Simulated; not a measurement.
## Geometry relaxation of ScPt$_{3}$ (part 1 of 2)

The run: geometry relaxation of ScPt$_{3}$ (Pm-3m, 4 atoms in the cell). Method and program: DFT PBEsol, scalar-relativistic, plane waves, PAW, no spin polarisation.

The structure was made by swapping elements on the sites of another compound; it need not be a known phase. It belongs to a series of runs on one base structure; here: Y -> Sc on all its sites, cell and atoms relaxed. Figures and captions count atoms from 1; the log counts them from 0 in places.

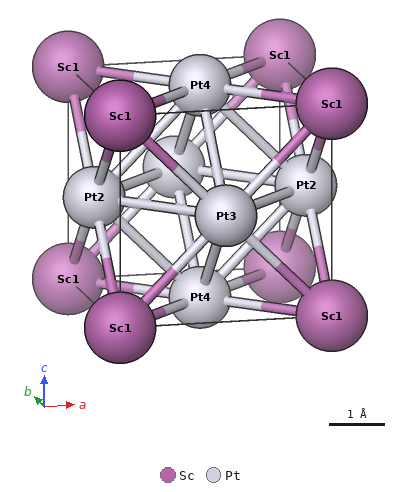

*The structure as given in the input (ball-and-stick view of the cell of the calculation, seen slightly off an axis; atoms are numbered from 1 in the order of the input). An atom can appear more than once, as a periodic image.*

Near neighbours in the periodic cell (some may lie outside the picture): Sc has 12 Pt at 2.81 Å; Pt has 8 Pt at 2.81 Å and 4 Sc at 2.81 Å.

### The input
```yaml
crystal:
  lattice:
    - [3.9684942756, 0.0, 0.0]
    - [0.0, 3.9684942756, 0.0]
    - [0.0, 0.0, 3.9684942756]
  atoms:
    - { symbol: Sc, position: [0.0, 0.0, 0.0] }
    - { symbol: Pt, position: [0.0, 0.5, 0.5] }
    - { symbol: Pt, position: [0.5, 0.0, 0.5] }
    - { symbol: Pt, position: [0.5, 0.5, 0.0] }
basis:
  ecutwfc: 420
kpoints:
  mp_grid: { grid: [10, 10, 10] }
hamiltonian:
  xc: pbesol
scf:
  occupations: { method: gaussian, width: 0.1 }
output:
  forces: true
  stress: true
  eigenvalues: true
relax:
  adjacent_minimum: "off"
  f_tol: 0.01
  max_steps: 60
  cell: { stress_tol: 0.1 }
```

Run on 1 thread of Arm Neoverse V2, 24 GiB of memory available, shared host.

Run as:
```bash
dft run input.yaml --threads 1 --pin off --max-ram 2560MiB --backend cpu --events-out ev --progress --plain --runs-dir out
```

### What the program printed
```
Engine: dft, aarch64-unknown-linux-gnu
Pseudopotentials: kind: paw
Pseudopotential: Sc, paw, valence charge 11, recommended cutoff 420 eV (normal), Sc.paw
Pseudopotential: Pt, paw, valence charge 18, recommended cutoff 420 eV (normal), Pt.paw
Functional definition: PBEsol
  exchange = pbesol_x
  correlation = pbesol_c
Crystal: 4 atoms, lattice volume = 62.500 Å³
Basis set: ecut = 420 eV, 1213 PW (Γ), exchange–correlation on 54×54×54 points (8 copies of the dense FFT grid, shifted against one another)
Bands: 39, of which v1, the nominal top of the filled ones, is band 33 counted from 1 (32 counted from 0)
Symmetry: 48 space group operations
Space group: Pm-3m (ITA 221), of the structure as read, at distance tolerance 4.0e-5 Å
k-points: 56 of 1000
Non-local potential: Sc, projectors of the file, l = 0: 3, l = 1: 2, l = 2: 3, l = 3: 1
Non-local potential: Pt, projectors of the file, l = 0: 3, l = 1: 2, l = 2: 2, l = 3: 1
PAW form: soft (Blöchl's): semilocal exchange-correlation on the pseudo side does not see the compensation charge
PAW frozen core: Sc, regenerated for the run's functional, and the local potential with it (the file was generated under x = pbe(κ = 0.804, μ = 0.2195149727645171), c = pbe(β = 0.06672455060314922))
PAW frozen core: Pt, regenerated for the run's functional, and the local potential with it (the file was generated under x = pbe(κ = 0.804, μ = 0.2195149727645171), c = pbe(β = 0.06672455060314922))
PAW one-centre angular grid: Sc, 590 points (default); XC on 64 Gauss nodes
PAW one-centre angular grid: Pt, 590 points (default); XC on 64 Gauss nodes
Initial density: superposition of atomic densities (neutral atoms: chi_scale 0, normalization atom), corrected by the library's trained network
Initial wavefunctions: pseudopotential atomic-orbital guess
Functional: x = pbesol(κ = 0.804, μ = 0.12345679012345678), c = pbesol(β = 0.046)
SCF iter   1: F=—  HF=-39267.110037 eV  |F-HF|=—  |Δ(HF+E_count)|=         —  Δρ=8.58e-3  dr2=6.51e-2  ethr=1.77e-3  ⟨swp⟩=4.9  Hψ=6770  notcnv=0
preconditioner: auto → Kerker (q_TF=auto, 2.746 Å⁻¹)  [metal: Δε(μ)=0.041 eV  Ē_g=9.983 eV  σ=0.100 eV  W_gap=0.23  n_scr=26 (ndim 8)  ℏωp=29.3 eV  f_vac=0.000  D(μ)=2.36/eV (n_scr^D=18)]
SCF iter   2: F=—  HF=-39267.102028 eV  |F-HF|=—  |Δ(HF+E_count)|=   8.01e-3  Δρ=4.18e-3  dr2=1.75e-2  ethr=1.00e-4  ⟨swp⟩=1.2  Hψ=2809  notcnv=0
SCF iter   3: F=—  HF=-39267.098948 eV  |F-HF|=—  |Δ(HF+E_count)|=   3.08e-3  Δρ=8.19e-4  dr2=7.73e-4  ethr=2.70e-5  ⟨swp⟩=2.0  Hψ=2707  notcnv=0
SCF iter   4: F=—  HF=-39267.098787 eV  |F-HF|=—  |Δ(HF+E_count)|=   1.61e-4  Δρ=1.75e-4  dr2=4.74e-5  ethr=1.19e-6  ⟨swp⟩=2.1  Hψ=3024  notcnv=0
SCF iter   5: F=—  HF=-39267.098747 eV  |F-HF|=—  |Δ(HF+E_count)|=   3.98e-5  Δρ=4.34e-5  dr2=8.57e-7  ethr=7.29e-8  ⟨swp⟩=2.1  Hψ=2846  notcnv=0
SCF iter   6: F=-39267.098746 eV  HF=-39267.098747 eV  |F-HF|=4.13e-8  |Δ(HF+E_count)|=   2.03e-7  Δρ=9.82e-6  dr2=7.13e-8  ethr=1.54e-10  ⟨swp⟩=7.1  Hψ=8260  notcnv=0
SCF 1 converged in 6 iterations: F = -39267.098746 eV  dr2 = 7.13e-8
  greatest PAW one-centre occupation: 1.000 electrons in one spin orbital (limit 2), on the Pt atom at site 2 (counted from 0), in its partial waves of l = 0
relax step   1: F+E_penalty+E_count = -39267.09874648 eV  Δ(F+E_penalty+E_count) = +0.000e0 eV  max|allowed force component| = 4.980e-28 eV/Å  Δτ_max = 0.0000 Å  P = -2.865 GPa  Ω = 62.500 Å³  (6 SCF iters, dr2 threshold 1.00e-7 eV, accepted)
Crystal: 4 atoms, lattice volume = 60.271 Å³
Basis set: ecut = 420 eV, 1189 PW (Γ), exchange–correlation on 54×54×54 points (8 copies of the dense FFT grid, shifted against one another)
Initial density: handed on by an earlier stage of this run
Initial wavefunctions: those handed on with the density
iter 1 solved again at ethr=1.48e-4 eV; its pass at ethr=3.10e-3 eV (dr2=9.62e-2 eV) is discarded
SCF iter   1: F=—  HF=-39267.099606 eV  |F-HF|=—  |Δ(HF+E_count)|=         —  Δρ=8.70e-3  dr2=9.53e-2  ethr=1.48e-4  ⟨swp⟩=1.0  Hψ=8967  notcnv=0
preconditioner: auto → Kerker (q_TF=auto, 2.763 Å⁻¹)  [metal: Δε(μ)=0.032 eV  Ē_g=10.172 eV  σ=0.100 eV  W_gap=0.18  n_scr=18 (ndim 8)  ℏωp=29.9 eV  f_vac=0.000  D(μ)=2.24/eV (n_scr^D=18)]
SCF iter   2: F=—  HF=-39267.088706 eV  |F-HF|=—  |Δ(HF+E_count)|=   1.09e-2  Δρ=4.89e-3  dr2=3.40e-2  ethr=1.47e-4  ⟨swp⟩=1.0  Hψ=2185  notcnv=0
SCF iter   3: F=—  HF=-39267.082550 eV  |F-HF|=—  |Δ(HF+E_count)|=   6.16e-3  Δρ=8.81e-4  dr2=1.08e-3  ethr=5.22e-5  ⟨swp⟩=1.9  Hψ=2681  notcnv=0
SCF iter   4: F=—  HF=-39267.082275 eV  |F-HF|=—  |Δ(HF+E_count)|=   2.75e-4  Δρ=1.94e-4  dr2=2.14e-5  ethr=1.66e-6  ⟨swp⟩=2.0  Hψ=3015  notcnv=0
SCF iter   5: F=—  HF=-39267.082215 eV  |F-HF|=—  |Δ(HF+E_count)|=   6.02e-5  Δρ=3.29e-5  dr2=7.82e-7  ethr=3.30e-8  ⟨swp⟩=2.4  Hψ=3131  notcnv=0
SCF iter   6: F=-39267.082215 eV  HF=-39267.082215 eV  |F-HF|=2.13e-8  |Δ(HF+E_count)|=   1.16e-7  Δρ=8.53e-6  dr2=4.90e-8  ethr=6.15e-10  ⟨swp⟩=5.1  Hψ=8046  notcnv=0
SCF 2 converged in 6 iterations: F = -39267.082215 eV  dr2 = 4.90e-8
  greatest PAW one-centre occupation: 1.000 electrons in one spin orbital (limit 2), on the Pt atom at site 3 (counted from 0), in its partial waves of l = 0
relax step   2: F+E_penalty+E_count = -39267.08221482 eV  Δ(F+E_penalty+E_count) = +1.653e-2 eV  max|allowed force component| = 7.959e-29 eV/Å  Δτ_max = 0.0000 Å  P = +5.658 GPa  Ω = 60.271 Å³  energy of the carried Pulay correction = +7.365e-4 eV  (6 SCF iters, dr2 threshold 4.00e-7 eV, rejected (line search))
Crystal: 4 atoms, lattice volume = 61.732 Å³
iter 1 solved again at ethr=6.26e-5 eV; its pass at ethr=3.10e-3 eV (dr2=4.07e-2 eV) is discarded
SCF iter   1: F=—  HF=-39267.114212 eV  |F-HF|=—  |Δ(HF+E_count)|=         —  Δρ=5.77e-3  dr2=4.32e-2  ethr=6.26e-5  ⟨swp⟩=1.0  Hψ=8937  notcnv=0
preconditioner: auto → Kerker (q_TF=auto, 2.752 Å⁻¹)  [metal: Δε(μ)=0.052 eV  Ē_g=10.139 eV  σ=0.100 eV  W_gap=0.28  n_scr=18 (ndim 8)  ℏωp=29.5 eV  f_vac=0.000  D(μ)=2.51/eV (n_scr^D=18)]
SCF iter   2: F=—  HF=-39267.109260 eV  |F-HF|=—  |Δ(HF+E_count)|=   4.95e-3  Δρ=3.24e-3  dr2=1.55e-2  ethr=6.26e-5  ⟨swp⟩=1.0  Hψ=2185  notcnv=0
SCF iter   3: F=—  HF=-39267.106423 eV  |F-HF|=—  |Δ(HF+E_count)|=   2.84e-3  Δρ=5.64e-4  dr2=4.61e-4  ethr=2.38e-5  ⟨swp⟩=1.9  Hψ=2494  notcnv=0
SCF iter   4: F=—  HF=-39267.106312 eV  |F-HF|=—  |Δ(HF+E_count)|=   1.11e-4  Δρ=1.26e-4  dr2=9.06e-6  ethr=7.10e-7  ⟨swp⟩=2.1  Hψ=3001  notcnv=0
SCF iter   5: F=—  HF=-39267.106264 eV  |F-HF|=—  |Δ(HF+E_count)|=   4.82e-5  Δρ=1.87e-5  dr2=2.99e-7  ethr=1.39e-8  ⟨swp⟩=2.2  Hψ=3011  notcnv=0
SCF iter   6: F=—  HF=-39267.106268 eV  |F-HF|=—  |Δ(HF+E_count)|=   4.47e-6  Δρ=5.64e-6  dr2=2.39e-8  ethr=4.60e-10  ⟨swp⟩=2.0  Hψ=3056  notcnv=0
SCF iter   7: F=—  HF=-39267.106268 eV  |F-HF|=—  |Δ(HF+E_count)|=   5.46e-9  Δρ=1.21e-6  dr2=9.96e-10  ethr=3.67e-11  ⟨swp⟩=2.0  Hψ=3054  notcnv=0
SCF iter   8: F=-39267.106268 eV  HF=-39267.106268 eV  |F-HF|=1.46e-11  |Δ(HF+E_count)|=  1.75e-10  Δρ=2.22e-7  dr2=2.68e-11  ethr=1.00e-12  ⟨swp⟩=4.0  Hψ=6952  notcnv=0
the search or the solves at the SCF's close seem to have found levels that the self-consistency loop had missed (the run counts 2). By its estimate they hold under 1e-12 electrons; where the run keeps them, the occupations were computed again with them
SCF 3 converged in 8 iterations: F = -39267.106268 eV  dr2 = 2.68e-11
relax step   3: F+E_penalty+E_count = -39267.10626848 eV  Δ(F+E_penalty+E_count) = -7.522e-3 eV  max|allowed force component| = 6.336e-30 eV/Å  Δτ_max = 0.0000 Å  P = -0.138 GPa  Ω = 61.732 Å³  energy of the carried Pulay correction = +2.506e-4 eV  (8 SCF iters, accepted)
Crystal: 4 atoms, lattice volume = 61.694 Å³
iter 1 solved again at ethr=4.16e-8 eV; its pass at ethr=3.10e-3 eV (dr2=2.70e-5 eV) is discarded
SCF iter   1: F=—  HF=-39267.106345 eV  |F-HF|=—  |Δ(HF+E_count)|=         —  Δρ=1.48e-4  dr2=2.86e-5  ethr=4.16e-8  ⟨swp⟩=2.2  Hψ=8681  notcnv=0
preconditioner: auto → Kerker (q_TF=auto, 2.752 Å⁻¹)  [metal: Δε(μ)=0.048 eV  Ē_g=10.092 eV  σ=0.100 eV  W_gap=0.27  n_scr=18 (ndim 8)  ℏωp=29.5 eV  f_vac=0.000  D(μ)=2.36/eV (n_scr^D=18)]
SCF iter   2: F=—  HF=-39267.106298 eV  |F-HF|=—  |Δ(HF+E_count)|=   4.70e-5  Δρ=4.29e-5  dr2=1.92e-6  ethr=4.16e-8  ⟨swp⟩=1.8  Hψ=2493  notcnv=0
SCF iter   3: F=—  HF=-39267.106297 eV  |F-HF|=—  |Δ(HF+E_count)|=   3.40e-7  Δρ=2.20e-5  dr2=4.39e-7  ethr=2.95e-9  ⟨swp⟩=1.3  Hψ=2214  notcnv=0
SCF iter   4: F=-39267.106297 eV  HF=-39267.106297 eV  |F-HF|=9.95e-9  |Δ(HF+E_count)|=   1.13e-7  Δρ=4.46e-6  dr2=1.63e-8  ethr=7.33e-11  ⟨swp⟩=3.0  Hψ=8498  notcnv=0
SCF 4 converged in 4 iterations: F = -39267.106297 eV  dr2 = 1.63e-8
relax step   4: F+E_penalty+E_count = -39267.10629715 eV  Δ(F+E_penalty+E_count) = -2.867e-5 eV  max|allowed force component| = 1.211e-29 eV/Å  Δτ_max = 0.0000 Å  P = +0.003 GPa  Ω = 61.694 Å³  energy of the carried Pulay correction = +2.632e-4 eV  (4 SCF iters, dr2 threshold 4.76e-8 eV, accepted)
Initial wavefunctions: pseudopotential atomic-orbital guess (no wavefunctions were taken with the density)
iter 1 solved again at ethr=1.38e-8 eV; its pass at ethr=3.10e-3 eV (dr2=8.95e-6 eV) is discarded
SCF iter   1: F=—  HF=-39267.106055 eV  |F-HF|=—  |Δ(HF+E_count)|=         —  Δρ=3.07e-5  dr2=1.11e-7  ethr=1.38e-8  ⟨swp⟩=4.1  Hψ=13449  notcnv=0
preconditioner: auto → Kerker (q_TF=auto, 2.752 Å⁻¹)  [metal: Δε(μ)=0.048 eV  Ē_g=10.093 eV  σ=0.100 eV  W_gap=0.27  n_scr=18 (ndim 8)  ℏωp=29.5 eV  f_vac=0.000  D(μ)=2.36/eV (n_scr^D=18)]
SCF iter   2: F=—  HF=-39267.106013 eV  |F-HF|=—  |Δ(HF+E_count)|=   4.19e-5  Δρ=1.61e-5  dr2=3.26e-8  ethr=1.70e-10  ⟨swp⟩=2.5  Hψ=4052  notcnv=0
SCF iter   3: F=—  HF=-39267.106013 eV  |F-HF|=—  |Δ(HF+E_count)|=   4.05e-9  Δρ=1.98e-6  dr2=1.89e-9  ethr=5.02e-11  ⟨swp⟩=2.8  Hψ=3978  notcnv=0
SCF iter   4: F=—  HF=-39267.106013 eV  |F-HF|=—  |Δ(HF+E_count)|=  2.69e-10  Δρ=6.35e-7  dr2=5.09e-10  ethr=2.90e-12  ⟨swp⟩=2.0  Hψ=3196  notcnv=0
SCF iter   5: F=-39267.106013 eV  HF=-39267.106013 eV  |F-HF|=5.82e-11  |Δ(HF+E_count)|=  1.02e-10  Δρ=1.93e-7  dr2=4.25e-11  ethr=1.00e-12  ⟨swp⟩=4.0  Hψ=6905  notcnv=0
SCF 5 converged in 5 iterations: F = -39267.106013 eV  dr2 = 4.25e-11
relax step   5: F+E_penalty+E_count = -39267.10601345 eV  Δ(F+E_penalty+E_count) = +2.837e-4 eV  max|allowed force component| = 7.844e-30 eV/Å  Δτ_max = 0.0000 Å  P = +0.007 GPa  Ω = 61.694 Å³  stress off target by 7.42e-3 GPa  SCF on the basis re-selected at this cell (its energy is not comparable with the rows above)  (5 SCF iters)
```

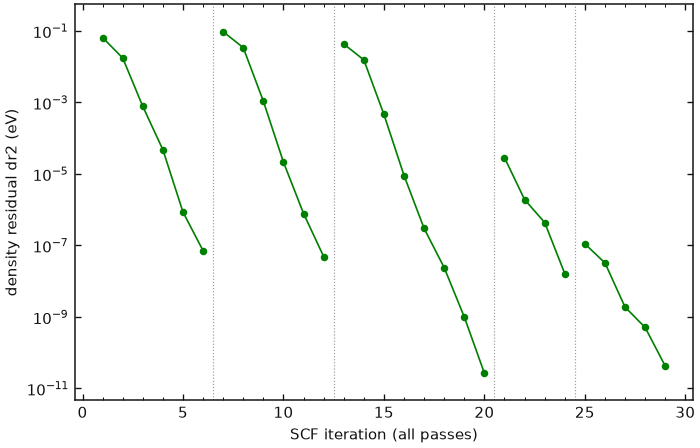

*Convergence of the self-consistent field: density residual dr2 against the SCF iteration. The dotted lines part the SCF passes of the relaxation: geometry steps, rejected trials and re-solves on a re-selected basis.*

The 5 passes take 4 to 8 iterations each, 29 in all.

Time and hardware: the PBEsol cell relaxation behind this (4 atoms in its input) took 29 s of wall time on one thread of Arm Neoverse V2. The machine was shared with other jobs. The program was a development build.
